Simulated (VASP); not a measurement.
# NbB2 with LDA: from relaxation to properties

How well does LDA reproduce what experiment finds for NbB2? The cell is relaxed first, and properties follow on it. The steps: full relaxation (LDA), second relaxation, density, ELF and potential (LDA), bands along the symmetry lines (LDA), total and projected DOS (LDA), zone-centre phonons (LDA) and core-level energies (LDA). The start is a cell from a database of measured crystal structures.

Program: VASP 6.6.1. Level of theory: LDA; plane waves and PAW (Nb_sv, B). Results are calculated unless marked as measured.

Experimental background.

For NbB2, AlB2-type hexagonal (earlier experiment), “High critical field superconductivity at ambient pressure in MoB2 stabilized in the P6/mmm structure via Nb substitution” (2023, arxiv:2212.14869) quotes earlier work: lattice constant a 3.1024 Å [literature value quoted from ref. 28]; lattice constant c 3.3196 Å [literature value quoted from ref. 28].

Most raw output is cut from this account.

The database entry behind the starting cell differs from later determinations by our own check (an axis about 1.2 % long against later determinations), so it need not match the best structure at ambient conditions.

## Step 1: Starting point

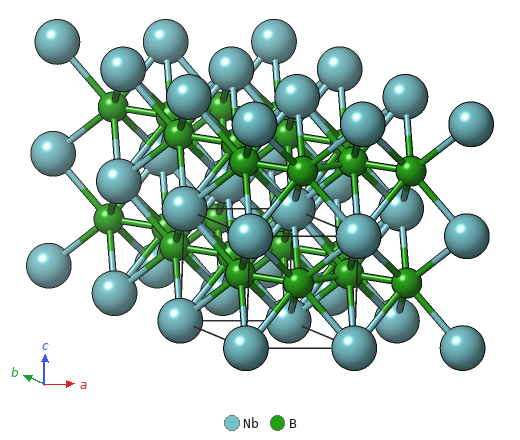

Start, viewed slightly off an axis; niobium teal, boron green. 2×3×2 cells are drawn. Some periodic images of atoms are drawn too.

Structure file:

```
Nb B
1.0
     3.08600    0.00000    0.00000
    -1.54300    2.67255    0.00000
     0.00000    0.00000    3.30600
Nb B
1 2
Direct
  0.00000 0.00000 0.00000
  0.33333 0.66667 0.50000
  0.66667 0.33333 0.50000
```

## Step 2: Full relaxation (LDA)

Properties are meant for the cell that this level of theory prefers, so cell and atoms are relaxed first (ISIF = 3) until forces and stress are small; EDIFFG sets the threshold. LDA, the lowest rung, knows the local density alone.

Contents of INCAR:

```
SYSTEM = NbB2
PREC = Accurate
ENCUT = 420
EDIFF = 1E-06
NELM = 100
ISMEAR = 0
SIGMA = 0.05
LREAL = .FALSE.
ALGO = Normal
GGA = CA
NBANDS = 15
LORBIT = 11
LWAVE = .FALSE.
LCHARG = .FALSE.
KPAR = 2
IBRION = 2
NSW = 60
ISIF = 3
EDIFFG = -0.01
```

Contents of POSCAR:

```
NbB2
1.0
    3.0860000000      0.0000000000      0.0000000000
   -1.5430000000      2.6725543961      0.0000000000
    0.0000000000      0.0000000000      3.3060000000
Nb B
1 2
Direct
    0.0000000000      0.0000000000      0.0000000000
    0.3333333333      0.6666666667      0.5000000000
    0.6666666667      0.3333333333      0.5000000000
```

Contents of KPOINTS:

```
Automatic mesh
0
Gamma
10 10 8
0 0 0
```

PAW data sets: Nb_sv and B (LDA family, release 64).

On the command line:

```bash
$ mpirun -np 2 vasp_std
```

The job ended after 14 s (2 MPI ranks of Intel Xeon 6975P-C (Granite Rapids), shared host; peak memory 0.26 GiB).

This run has no spin polarisation. Its electron count is odd, so without a moment it is a metal by construction. The run keeps the 24 symmetry operations of its start, so it cannot find a distortion of lower symmetry.

Step by step:

| step | energy less that of the first step (eV) | largest force (eV/Å) | pressure (GPa) | volume (Å³) |
| --- | --- | --- | --- | --- |
| 1 | 0.0000 | 0.0000 | -5.16 | 27.27 |
| 2 | 0.0095 | 0.0000 | 8.47 | 26.13 |
| 3 | -0.0077 | 0.0000 | 0.05 | 26.80 |
| 4 | -0.0077 | 0.0000 | 0.13 | 26.79 |
| 5 | -0.0081 | 0.0000 | 0.11 | 26.79 |
| 6 | -0.0082 | 0.0000 | 0.08 | 26.79 |

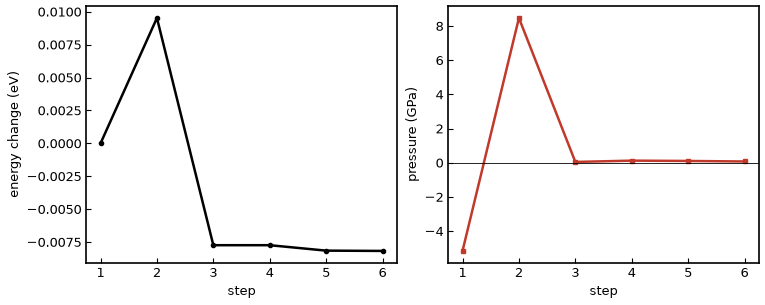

Energy and pressure along the relaxation.

| conventional cell, symmetrised | before | after | change |
| --- | --- | --- | --- |
| a (Å) | 3.086 | 3.075 | -0.4 % |
| b (Å) | 3.086 | 3.075 | -0.4 % |
| c (Å) | 3.306 | 3.272 | -1.0 % |
| volume (Å³/atom) | 9.09 | 8.93 | -1.7 % |

The relaxed structure:

```
Nb B
1.0
     3.07491    0.00000    0.00000
    -1.53746    2.66295    0.00000
     0.00000    0.00000    3.27210
Nb B
1 2
Direct
  0.00000 0.00000 0.00000
  0.33333 0.66667 0.50000
  0.66667 0.33333 0.50000
```

Numbers from this step:

- electrons: 19
- bands: 15
- irreducible k-points: 70
- symmetry operations: 24
- free energy (TOTEN): -28.55 eV
- energy at zero smearing: -28.55 eV
- Fermi energy: 12.90 eV
- pressure: 0.07713 GPa
- metallic: yes
- SCF cycles over all ionic steps: 41

It ends with forces that vanish by symmetry and a pressure of 0.08 GPa. The volume lies -1.7 % from that of the database's start, which holds the thermal and zero-point expansion of its experiment.

## Step 3: Second relaxation

A relaxation keeps the plane waves of the cell it began with, so it is repeated from the new cell, on a basis made for it.

INCAR is that of step 2.

Contents of POSCAR:

```
NbB2
1.0
    3.0749110978      0.0000000000      0.0000000000
   -1.5374555489      2.6629511251      0.0000000000
    0.0000000000      0.0000000000      3.2721003933
Nb B
1 2
Direct
    0.0000000000      0.0000000000      0.0000000000
    0.3333333333      0.6666666667      0.5000000000
    0.6666666667      0.3333333333      0.5000000000
```

KPOINTS is that of step 2.

On the command line:

```bash
$ mpirun -np 2 vasp_std
```

Wall time 4.8 s (2 MPI ranks); peak memory 0.26 GiB; 8.3 s of CPU time.

Little changed from the start: no atom moved by 0.005 Å and no cell edge by 0.1 %.

This step gave:

* pressure: 0.06646 GPa
* SCF cycles over all ionic steps: 12

It ends with forces that vanish by symmetry and a pressure of 0.07 GPa. The volume moved by under 0.01 %: the run met its threshold at the first step.

## Step 4: Density, ELF and potential (LDA)

A single point on the relaxed cell gives a clean self-consistent state, with density, ELF and potential written out.

INCAR: that of step 3 with these lines changed.

```diff
@@ -13,7 +13,5 @@
 LWAVE = .FALSE.
-LCHARG = .FALSE.
-KPAR = 2
-IBRION = 2
-NSW = 60
-ISIF = 3
-EDIFFG = -0.01
+LCHARG = .TRUE.
+ISIF = 2
+LELF = .TRUE.
+LVHAR = .TRUE.
```

POSCAR is that of step 3.

KPOINTS is that of step 3.

On the command line:

```bash
$ mpirun -np 2 vasp_std
```

Elapsed: 6 s, on 2 MPI ranks; peak memory 0.23 GiB; 11 s of CPU time.

This step gave:

```yaml
scf_cycles: 12
bands: 16
pressure: 0.06345 GPa
```

Valence electrons inside each PAW sphere by angular momentum. Sphere charges, by row:

| atom | s (e) | p (e) | d (e) | tot (e) |
| --- | --- | --- | --- | --- |
| Nb1 | 2.157 | 6.066 | 2.626 | 10.85 |
| B2 | 0.669 | 1.337 | 0 | 2.006 |
| B3 | 0.669 | 1.337 | 0 | 2.006 |

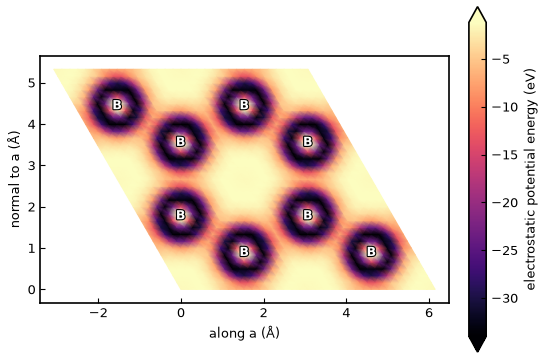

Electrostatic potential energy in the ab plane at fractional z = 0.500, with atoms of B within 0.2 Å of it. With pseudopotentials it is smooth inside the atoms' cores, unlike the true potential.

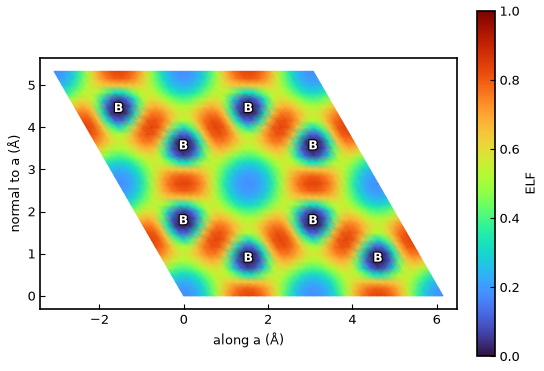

ELF in the ab plane at fractional z = 0.500, with atoms of B within 0.2 Å of it. It is the smooth field of the valence electrons, not physical close to the nuclei.

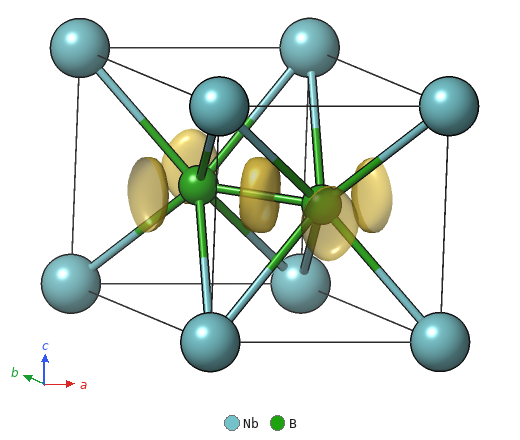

Surface of ELF = 0.76.

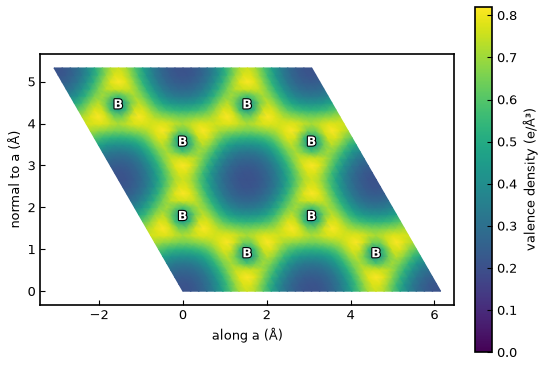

Valence density in the ab plane at fractional z = 0.500, with atoms of B within 0.2 Å of it. It is the smooth field of the valence electrons, not physical close to the nuclei.

In this run the pressure is 0.06 GPa, small enough to go on.

## Step 5: Bands along the symmetry lines (LDA)

The mesh alone shows little of the dispersion and can miss band extrema, so KPOINTS_OPT adds a path through the symmetry points after the self-consistent cycle.

Contents of INCAR:

```
SYSTEM = NbB2
PREC = Accurate
ENCUT = 420
EDIFF = 1E-06
NELM = 100
ISMEAR = 0
SIGMA = 0.05
LREAL = .FALSE.
ALGO = Normal
GGA = CA
NBANDS = 22
LORBIT = 11
LWAVE = .FALSE.
LCHARG = .FALSE.
KPAR = 2
```

POSCAR is that of step 4.

KPOINTS is that of step 4.

Contents of KPOINTS_OPT:

```
Line mode
16
Line-mode
Reciprocal
  0.00000000   0.00000000   0.00000000 GAMMA
  0.50000000   0.00000000   0.00000000 M

  0.50000000   0.00000000   0.00000000 M
  0.33333333   0.33333333   0.00000000 K

  0.33333333   0.33333333   0.00000000 K
  0.00000000   0.00000000   0.00000000 GAMMA

  0.00000000   0.00000000   0.00000000 GAMMA
  0.00000000   0.00000000   0.50000000 A

  0.00000000   0.00000000   0.50000000 A
  0.50000000   0.00000000   0.50000000 L

  0.50000000   0.00000000   0.50000000 L
  0.33333333   0.33333333   0.50000000 H

  0.33333333   0.33333333   0.50000000 H
  0.00000000   0.00000000   0.50000000 A

  0.50000000   0.00000000   0.50000000 L
  0.50000000   0.00000000   0.00000000 M

  0.33333333   0.33333333   0.00000000 K
  0.33333333   0.33333333   0.50000000 H
```

On the command line:

```bash
$ mpirun -np 2 vasp_std
```

Run time: 11 s. Hardware: 2 MPI ranks; peak memory 0.3 GiB; 20 s of CPU time.

Spin-orbit coupling is off here; it would split degenerate levels.

This step gave:

* bands: 22
* pressure: 0.06275 GPa

The electronic bands at the labelled points (eV, zero at the Fermi level; # counts the bands kept):

| point | #1 | #2 | #3 | #4 | #5 | #6 | #7 | #8 |
| --- | --- | --- | --- | --- | --- | --- | --- | --- |
| Γ | -4.42 | -4.42 | -4.37 | -3.06 | 1.35 | 1.35 | 3.30 | 3.30 |
| M | -9.67 | -5.27 | -4.56 | -4.27 | 0.40 | 1.82 | 2.68 | 3.32 |
| K | -9.05 | -8.60 | -3.81 | -3.81 | 0.08 | 0.08 | 1.10 | 7.55 |
| Γ | -4.42 | -4.42 | -4.37 | -3.06 | 1.35 | 1.35 | 3.30 | 3.30 |
| A | -8.65 | -2.00 | -2.00 | -1.82 | -1.82 | -1.18 | -1.18 | 0.78 |
| L | -8.09 | -6.38 | -5.91 | -3.32 | 2.32 | 3.08 | 3.80 | 5.28 |
| H | -10.20 | -6.15 | -4.33 | -4.33 | 2.37 | 4.94 | 4.94 | 5.31 |
| A | -8.65 | -2.00 | -2.00 | -1.82 | -1.82 | -1.18 | -1.18 | 0.78 |
| jump to L | -8.09 | -6.38 | -5.91 | -3.32 | 2.32 | 3.08 | 3.80 | 5.28 |
| M | -9.67 | -5.27 | -4.56 | -4.27 | 0.40 | 1.82 | 2.68 | 3.32 |
| jump to K | -9.05 | -8.60 | -3.81 | -3.81 | 0.08 | 0.08 | 1.10 | 7.55 |
| H | -10.20 | -6.15 | -4.33 | -4.33 | 2.37 | 4.94 | 4.94 | 5.31 |

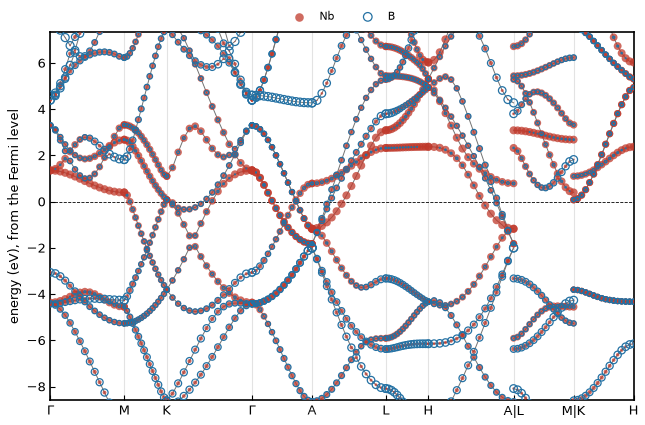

Electronic bands along the path; dots are coloured as in the legend, and their area grows with the weight.

There is no gap at this level.

## Step 6: Total and projected DOS (LDA)

A density of states needs more k-points than a total energy; ISMEAR = -5 takes tetrahedra, and LORBIT projects the states on the PAW spheres. The mesh is finer than in the run before.

INCAR: that of step 5 with these lines changed.

```diff
@@ -5,3 +5,3 @@
 NELM = 100
-ISMEAR = 0
+ISMEAR = -5
 SIGMA = 0.05
@@ -15 +15,2 @@
 KPAR = 2
+NEDOS = 2001
```

POSCAR is that of step 5.

Contents of KPOINTS:

```
Automatic mesh
0
Gamma
15 15 12
0 0 0
```

On the command line:

```bash
$ mpirun -np 2 vasp_std
```

The job ended after 14 s (2 MPI ranks; peak memory 0.36 GiB).

With tetrahedra the forces and stress of a metal are not exact derivatives of the energy.

Numbers from this step:

- irreducible k-points: 189
- Fermi energy: 13.00 eV
- pressure: 0.09758 GPa
- DOS at the Fermi level: 0.9891 states/eV/cell

The density of states has structure finer than the step of the table below, so its rows give means over 1 eV, whole bins alone (the curve runs from -12.0 to 6.62 eV). Peaks (eV: height): total -6.4: 2.08, -4.8: 3.92, 2.6: 2.30, 5.4: 2.14; Nb d -4.8: 1.02, 2.6: 1.54, 5.4: 0.82; B p -6.4: 0.889, -4.8: 1.20, 2.6: 0.298, 5.4: 0.481; B s -11.4: 0.494, -9.1: 0.235, 5.4: 0.211.

States under -12.0 eV and over 6.6 eV are left out. Table of density of states by energy, zero at the Fermi level; means over each step; values in states/eV/cell:

| energy (eV) | total | Nb d | B p | B s |
| --- | --- | --- | --- | --- |
| -11 | 0.762 | 0.0767 | 0.0839 | 0.302 |
| -10 | 0.290 | 0.0248 | 0.0496 | 0.0983 |
| -9 | 0.655 | 0.0679 | 0.147 | 0.183 |
| -8 | 0.622 | 0.0746 | 0.175 | 0.111 |
| -7 | 0.793 | 0.109 | 0.273 | 0.0604 |
| -6 | 1.32 | 0.235 | 0.508 | 0.0421 |
| -5 | 2.04 | 0.515 | 0.662 | 0.0236 |
| -4 | 1.59 | 0.508 | 0.415 | 0.00646 |
| -3 | 0.681 | 0.318 | 0.125 | 0.00103 |
| -2 | 0.197 | 0.110 | 0.0251 | 3.5e-4 |
| -1 | 0.566 | 0.327 | 0.0784 | 0.00118 |
| 0 | 0.992 | 0.569 | 0.146 | 0.0121 |
| 1 | 1.34 | 0.794 | 0.188 | 0.0274 |
| 2 | 1.59 | 1.04 | 0.196 | 0.0339 |
| 3 | 1.70 | 1.11 | 0.221 | 0.0593 |
| 4 | 0.982 | 0.515 | 0.154 | 0.0694 |
| 5 | 1.13 | 0.448 | 0.256 | 0.0922 |
| 6 | 1.35 | 0.442 | 0.339 | 0.109 |

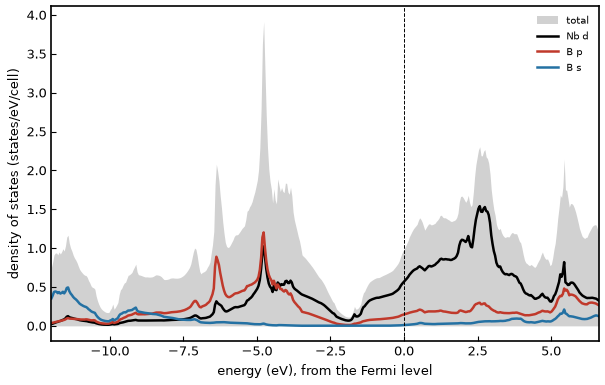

Density of states, plotted against energy.

The finer mesh and the other smearing move the Fermi level by +0.10 eV from the 10×10×8 run, one measure of the sampling error in the zero of the bands above. Of the states within 0.3 eV of the Fermi level, the largest shares in the PAW spheres are Nb d 57 % and B p 15 %. The rest lies in smaller channels or between the spheres.

## Step 7: Zone-centre phonons (LDA)

Zone-centre modes test whether the atoms sit at a minimum within this cell. IBRION = 8 takes the force constants from linear response, which needs tightly converged orbitals.

Contents of INCAR:

```
SYSTEM = NbB2
PREC = Accurate
ENCUT = 420
EDIFF = 1E-08
NELM = 100
ISMEAR = 1
SIGMA = 0.2
LREAL = .FALSE.
ALGO = Normal
GGA = CA
NBANDS = 15
LORBIT = 11
LWAVE = .FALSE.
LCHARG = .FALSE.
KPAR = 2
IBRION = 8
ISIF = 2
```

POSCAR is that of step 6.

Contents of KPOINTS:

```
Automatic mesh
0
Gamma
14 14 12
0 0 0
```

On the command line:

```bash
$ mpirun -np 2 vasp_std
```

Run time: 2.5 min. Hardware: 2 MPI ranks; peak memory 1.2 GiB.

Energies printed during the response cycles are not total energies of the cell.

Numbers from this step:

```
bands                     : 15
irreducible k-points      : 168
pressure of the cell      : 0.07704 GPa
largest force of the cell : 0 eV/Å
Fermi energy              : 12.94 eV
```

The modes at Γ (shares of kinetic energy by element, %):

| mode | frequency (cm⁻¹) | symmetry | Nb % | B % |
| --- | --- | --- | --- | --- |
| 1 | -1.9 | acoustic | 81 | 19 |
| 2 | -1.9 | acoustic | 81 | 19 |
| 3 | -0.1 | acoustic | 81 | 19 |
| 4 | 441.5 | E1u | 19 | 81 |
| 5 | 441.5 | E1u | 19 | 81 |
| 6 | 498.1 | A2u | 19 | 81 |
| 7 | 566.3 | Bg | 0 | 100 |
| 8 | 819.7 | E2g | 0 | 100 |
| 9 | 819.7 | E2g | 0 | 100 |

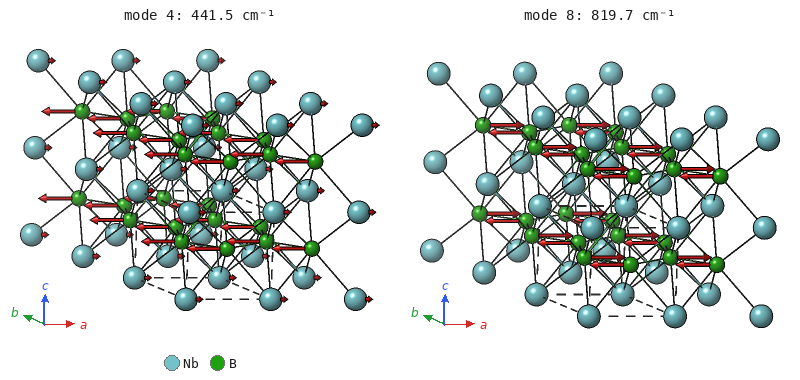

Displacement patterns of modes 4 and 8 at Γ; arrows are exaggerated. 2×3×2 cells are drawn. Some periodic images of atoms are drawn too.

The three acoustic modes lie within 1.9 cm⁻¹ of zero, and all others are real. By the characters of their eigenvectors the optical modes sort into (cm⁻¹) Raman active: E2g 820; infrared active: E1u 441, A2u 498; silent: Bg 566. B labels carry no number here, since it depends on the setting of the axes. With a centre of inversion no mode is active in both.

## Step 8: Core-level energies (LDA)

Core levels shift with the potential at each site, so they tell like atoms on unlike sites apart.

Contents of INCAR:

```
SYSTEM = NbB2
PREC = Accurate
ENCUT = 420
EDIFF = 1E-06
NELM = 100
ISMEAR = 0
SIGMA = 0.05
LREAL = .FALSE.
ALGO = Normal
GGA = CA
NBANDS = 15
LORBIT = 11
LWAVE = .FALSE.
LCHARG = .FALSE.
KPAR = 2
ICORELEVEL = 1
```

POSCAR is that of step 7.

Contents of KPOINTS:

```
Automatic mesh
0
Gamma
10 10 8
0 0 0
```

On the command line:

```bash
$ mpirun -np 2 vasp_std
```

Wall time 4.2 s (2 MPI ranks); peak memory 0.25 GiB.

These are scalar-relativistic Kohn-Sham levels of the ground state, with no core hole, so they are not binding energies.

Numbers from this step:

```
irreducible k-points : 70
Fermi energy         : 12.90 eV
pressure             : 0.06646 GPa
```

Kohn-Sham core levels. Core levels, by row:

| atom | shell | level below the Fermi level (eV) |
| --- | --- | --- |
| Nb1 | 1s | 18702 |
| Nb1 | 2s | 2617 |
| Nb1 | 2p | 2340 |
| Nb1 | 3s | 433.6 |
| Nb1 | 3p | 342.9 |
| Nb1 | 3d | 193.6 |
| B2 | 1s | 171.7 |
| B3 | 1s | 171.7 |

Atoms of one element give levels within 0.1 eV of each other.

## Step 9: Summary of results

```json
{
  "relaxed volume": "8.931 Å³/atom",
  "relaxed conventional cell a, b, c": "3.075, 3.075, 3.272 Å; angles 90.0, 90.0, 120.0°",
  "space group after relaxing, within 0.02 Å": "P6/mmm (No. 191)",
  "band gap": "none, a metal",
  "DOS at the Fermi level": "0.989 states/eV/cell",
  "highest zone-centre mode": "820 cm⁻¹",
  "shallowest level of the frozen cores": "B2 1s, 171.7 eV deep"
}
```

**Reading.** With LDA, NbB2 relaxes to 8.931 Å³/atom in space group P6/mmm (held by the symmetry of the run) and comes out as a metal. Against the listed cell the volume lies -1.7 % (a -0.4 %, c -1.0 %). Bands along the symmetry lines (LDA): Of the bands kept, 3 cross the Fermi level on this path. Zone-centre phonons (LDA): The highest mode in this list at Γ, 819.7 cm⁻¹, is mostly motion of B (100 % of the kinetic energy). Spin-orbit coupling is left out; it would split some degenerate bands. With an odd electron count and no spin the cell is a metal by construction. Modes at Γ alone can't show that the crystal is stable at other wave vectors. No search among competing phases was made, and a listed structure need not be the one stable at ambient conditions. All values are for a static lattice at zero temperature.

Computed beside measured:

```
              quantity  measured             LDA
lattice constant a (Å)    3.1024  3.075 (-0.9 %)
lattice constant c (Å)    3.3196  3.272 (-1.4 %)
```

Measured values from arxiv:2212.14869 (2023).

Verdict: The lattice constant a is off by -0.9 %: fair agreement. The lattice constant c is off by -1.4 %: fair agreement. The grades are ours: good and fair within 0.7 and 1.5 % for the lattice constant a and 0.8 and 2 % for the lattice constant c. For lattice constants the calculation has a static lattice, without zero-point motion or thermal expansion.

[Lines on the potential files, build, host, timing and source positions are cut from VASP's logs without a mark.]

[Logs are printed without paths, hosts, clocks, repeated set-up lines and the standing remarks that a program may print on its own settings, such as how far it seeks lower states.]

[Hosts, paths, dates, database ids (printed as entryN), source tags and the programs' standing remarks are cut or masked in the printed files.]

[A measured line is paired with the nearest computed mode of its activity, which favours agreement.]

[In band tables of VASP the shares of atoms and orbitals are scaled to a sum of 1 inside the atoms' spheres.]
